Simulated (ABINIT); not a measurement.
# Bands of NaMgF₃ along high-symmetry lines

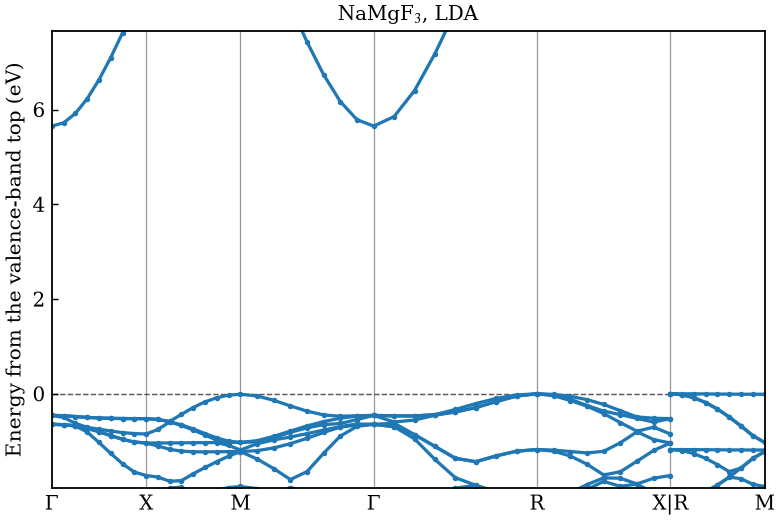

NaMgF₃, cubic, space group Pm3̄m (No. 221); a = 3.951 Å. The bands below were calculated in ABINIT with the LDA functional (a plane-wave cutoff of 1034 eV). Dots are the computed points. Zero is the top of the valence band.

Along this path the valence-band top lies at R and the conduction-band bottom at Γ. That makes an indirect gap of 5.65 eV. Vertical transitions start at 6.11 eV, at Γ. Another maximum, at M, lies only 10 meV lower. LDA as a rule gives too small a gap, so the measured one is probably larger. The structure is taken as given: this run doesn't tell whether it is the form that the compound takes at room conditions.

Measured cost of this study's runs, whether or not they are used above (ABINIT, LDA, NaMgF3, 5 atoms, cutoff 38 Ha), all on 1 thread of Arm Neoverse V1, shared host:

| run | k-mesh | wall time |
| --- | --- | --- |
| SCF | 6×6×6 | 82 s |
| bands | – | 91 s |

Each time is that of one step. Some steps read the files of earlier runs, which need not all be listed here.
